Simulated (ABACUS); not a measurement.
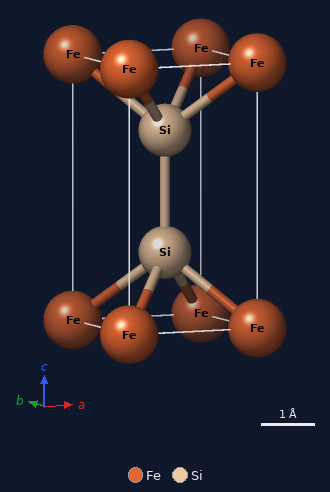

The structure as given in the input (ball-and-stick view of the cell of the calculation, seen slightly off an axis). Near neighbours in the crystal (not all of them lie inside the picture): Fe has 8 Si at 2.35 Å; Si has 4 Fe at 2.35 Å and 1 Si at 2.36 Å.

**Band-structure run of FeSi$_{2}$ (part 1 of 2)**

- system: FeSi$_{2}$ (P4/mmm, 3 atoms in the cell)
- method: Kohn-Sham DFT of a periodic cell, PBE, SPMS ONCV 1.0 PBE, spin-polarised (ABACUS 3.10.1)

The structure derives from an entry of the Crystallography Open Database. It belongs to a series of runs on one base structure; here: bands on the converged density.

Output
```
ABACUS v3.10.1

               Atomic-orbital Based Ab-initio Computation at UStc

 ------------------------------------------------------------------------------------

 READING GENERAL INFORMATION
                           global_out_dir = OUT.FeSi2/
                           global_in_card = INPUT
                               pseudo_dir = ./
                              orbital_dir = ./
                                    DSIZE = 4
                                    GSIZE = 1

 READING UNITCELL INFORMATION
                                    ntype = 2
                  lattice constant (Bohr) = 1.88973
              lattice constant (Angstrom) = 1

 READING ATOM TYPE 1
                               atom label = Fe
                      L=0, number of zeta = 4
                      L=1, number of zeta = 3
                      L=2, number of zeta = 3
                      L=3, number of zeta = 1
             number of atom for this type = 1
               magnetization of element 1 = 3

 READING ATOM TYPE 2
                               atom label = Si
                      L=0, number of zeta = 3
                      L=1, number of zeta = 3
                      L=2, number of zeta = 2
                      L=3, number of zeta = 1
             number of atom for this type = 2
               magnetization of element 2 = 0

                        TOTAL ATOM NUMBER = 3
DIRECT COORDINATES
    atom                   x                   y                   z     mag                  vx                  vy                  vz
taud_Fe1            0.0000000000        0.0000000000        0.0000000000  3.0000        0.0000000000        0.0000000000        0.0000000000
taud_Si1            0.5000000000        0.5000000000        0.7300000000  0.0000        0.0000000000        0.0000000000        0.0000000000
taud_Si2            0.5000000000        0.5000000000        0.2700000000  0.0000        0.0000000000        0.0000000000        0.0000000000

                          Volume (Bohr^3) = 249.293
                             Volume (A^3) = 36.9413

 Lattice vectors: (Cartesian coordinate: in unit of a_0)
               +2.684                  +0                  +0
                   +0              +2.684                  +0
                   +0                  +0              +5.128
 Reciprocal vectors: (Cartesian coordinate: in unit of 2 pi/a_0)
            +0.372578                  -0                  +0
                   -0           +0.372578                  -0
                   +0                  -0           +0.195008
 The esolver type has been set to : ksdft_lcao

                PAO radial cut off (Bohr) = 10

 Read in pseudopotential file is 26_Fe_16_2.0_2.5_pbe_n_v1.0.upf
                     pseudopotential type = NC
          exchange-correlation functional = PBE
                 nonlocal core correction = 1
                        valence electrons = 16
                                     lmax = 2
                           number of zeta = 4
                     number of projectors = 6
                           L of projector = 0
                           L of projector = 0
                           L of projector = 1
                           L of projector = 1
                           L of projector = 2
                           L of projector = 2
                PAO radial cut off (Bohr) = 10

 Read in pseudopotential file is 14_Si_4_1.9_1.9_pbe_n_v1.0.upf
                     pseudopotential type = NC
          exchange-correlation functional = PBE
                 nonlocal core correction = 1
                        valence electrons = 4
                                     lmax = 2
                           number of zeta = 2
                     number of projectors = 6
                           L of projector = 0
                           L of projector = 0
                           L of projector = 1
                           L of projector = 1
                           L of projector = 2
                           L of projector = 2
     initial pseudo atomic orbital number = 18
 The readin total magnetization is 3

 SETUP THE ELECTRONS NUMBER
            electron number of element Fe = 16
      total electron number of element Fe = 16
            electron number of element Si = 4
      total electron number of element Si = 8
            AUTOSET number of electrons:  = 24
                           occupied bands = 12
                                   NLOCAL = 93
                                   NBANDS = 24
                                   NBANDS = 24
                                   NLOCAL = 93

%%%%%%%%%%%%%%%%%%%%%%%%%%%%%%%%%%%%%%%%%%%%%%%%%%%%%%%%%%%%%%%%%%%%%%%%%%%%%%%%%%%%%%%%%%%%%%%%%%%%%%%%%%
 Warning: the number of valence electrons in pseudopotential > 8 for Fe: [Ar] 3d6 4s2
 Pseudopotentials with additional electrons can yield (more) accurate outcomes, but may be less efficient.
 If you're confident that your chosen pseudopotential is appropriate, you can safely ignore this warning.
%%%%%%%%%%%%%%%%%%%%%%%%%%%%%%%%%%%%%%%%%%%%%%%%%%%%%%%%%%%%%%%%%%%%%%%%%%%%%%%%%%%%%%%%%%%%%%%%%%%%%%%%%%

 SETUP THE PLANE WAVE BASIS
 energy cutoff for charge/potential (unit:Ry) = 400
            fft grid for charge/potential = [ 36, 36, 64 ]
                        fft grid division = [ 4, 4, 4 ]
        big fft grid for charge/potential = [ 9, 9, 16 ]
                                     nbxx = 324
                                     nrxx = 20736

 SETUP PLANE WAVES FOR CHARGE/POTENTIAL
                    number of plane waves = 33681
                         number of sticks = 821

 PARALLEL PW FOR CHARGE/POTENTIAL
     PROC   COLUMNS(POT)             PW
        1            205           8421
        2            206           8420
        3            205           8421
        4            205           8419
 --------------- sum -------------------
        4            821          33681
                            number of |g| = 1908
                                  max |g| = 36.1738
                                  min |g| = 0.138815

----------- Double Check Mixing Parameters Begin ------------
mixing_type: broyden
mixing_beta: 0.4
mixing_gg0: 1
mixing_gg0_min: 0.1
mixing_beta_mag: 1.6
mixing_gg0_mag: 0
mixing_ndim: 8
----------- Double Check Mixing Parameters End ------------

 SETUP K-POINTS
                                    nspin = 2
                                   nkstot = 93
K-POINTS DIRECT COORDINATES
 KPOINTS    DIRECT_X    DIRECT_Y    DIRECT_Z  WEIGHT
       1  0.00000000  0.00000000  0.00000000  1.0000
       2  0.00000000  0.05000000  0.00000000  1.0000
       3  0.00000000  0.10000000  0.00000000  1.0000
       4  0.00000000  0.15000000  0.00000000  1.0000
       5  0.00000000  0.20000000  0.00000000  1.0000
       6  0.00000000  0.25000000  0.00000000  1.0000
       7  0.00000000  0.30000000  0.00000000  1.0000
       8  0.00000000  0.35000000  0.00000000  1.0000
       9  0.00000000  0.40000000  0.00000000  1.0000
      10  0.00000000  0.45000000  0.00000000  1.0000
      11  0.00000000  0.50000000  0.00000000  1.0000
      12  0.05000000  0.50000000  0.00000000  1.0000
      13  0.10000000  0.50000000  0.00000000  1.0000
      14  0.15000000  0.50000000  0.00000000  1.0000
      15  0.20000000  0.50000000  0.00000000  1.0000
      16  0.25000000  0.50000000  0.00000000  1.0000
      17  0.30000000  0.50000000  0.00000000  1.0000
      18  0.35000000  0.50000000  0.00000000  1.0000
      19  0.40000000  0.50000000  0.00000000  1.0000
      20  0.45000000  0.50000000  0.00000000  1.0000
      21  0.50000000  0.50000000  0.00000000  1.0000
      22  0.45000000  0.45000000  0.00000000  1.0000
      23  0.40000000  0.40000000  0.00000000  1.0000
      24  0.35000000  0.35000000  0.00000000  1.0000
      25  0.30000000  0.30000000  0.00000000  1.0000
      26  0.25000000  0.25000000  0.00000000  1.0000
      27  0.20000000  0.20000000  0.00000000  1.0000
      28  0.15000000  0.15000000  0.00000000  1.0000
      29  0.10000000  0.10000000  0.00000000  1.0000
      30  0.05000000  0.05000000  0.00000000  1.0000
[... 63 further k points ...]

           k-point number in this process = 93
       minimum distributed K point number = 93
                             nks(nspin=2) = 186
                          nkstot(nspin=2) = 186

[... K-POINTS CARTESIAN COORDINATES: 186 rows ...]

[... K-POINTS DIRECT COORDINATES: 186 rows ...]

 SETUP PLANE WAVES FOR WAVE FUNCTIONS
     energy cutoff for wavefunc (unit:Ry) = 100
              fft grid for wave functions = [ 36, 36, 64 ]
                    number of plane waves = 5465
                         number of sticks = 241

 PARALLEL PW FOR WAVE FUNCTIONS
     PROC   COLUMNS(POT)             PW
        1             61           1371
        2             60           1366
        3             60           1364
        4             60           1364
 --------------- sum -------------------
        4            241           5465

 SET NONLOCAL PSEUDOPOTENTIAL PROJECTORS
 SET NONLOCAL PSEUDOPOTENTIAL PROJECTORS
 max number of nonlocal projetors among all species is 6

 -------------------------------------------
 NONSELF-CONSISTENT
 -------------------------------------------

 SETUP SEARCHING RADIUS FOR PROGRAM TO SEARCH ADJACENT ATOMS
                  longest orb rcut (Bohr) = 7
   longest nonlocal projector rcut (Bohr) = 2.54
                     search radius (Bohr) = 19.1
              searching radius is (Bohr)) = 19.1
         searching radius unit is (Bohr)) = 1.89
                         PeriodicBoundary = 1
                        Radius(unit:lat0) = 10.1
                                   glayer = [ 5, 5, 3 ]
                             glayer_minus = [ 4, 4, 2 ]

Find the coordinate range of the input atom(unit:lat0).
                                  min_tau = [ -10.7, -10.7, -10.3 ]
                                  max_tau = [ 12.1, 12.1, 14 ]
                                BoxNumber = [ 9, 9, 5 ]

 SETUP EXTENDED REAL SPACE GRID FOR GRID INTEGRATION
                          real space grid = [ 36, 36, 64 ]
                 big cell numbers in grid = [ 9, 9, 16 ]
             meshcell numbers in big cell = [ 4, 4, 4 ]
                        extended fft grid = [ 13, 13, 12 ]
                dimension of extened grid = [ 36, 36, 41 ]
                            UnitCellTotal = 75
              Atom number in sub-FFT-grid = 3
    Local orbitals number in sub-FFT-grid = 93
                                ParaV.nnr = 175563

                                 init_chg = file
 try to read charge from file
 Read in the charge density: OUT.FeSi2//FeSi2-CHARGE-DENSITY.restart

 LCAO ALGORITHM --------------- ION=   1  ELEC=   1--------------------------------
[... levels at 186 k points of this process ...]

          total magnetism (Bohr mag/cell) = -2.84431e-06
       absolute magnetism (Bohr mag/cell) = 4.08880e-06
                        nelec for spin up = 12.0000
                      nelec for spin down = 12.0000

 Density error is 0.00000000000
----------------------------------------------------------
     Energy           Rydberg                 eV
```

The ABACUS run behind this: 3 atoms in its input, one SCF iteration. Command: `OMP_NUM_THREADS=1 mpirun -np 4 abacus > log`.
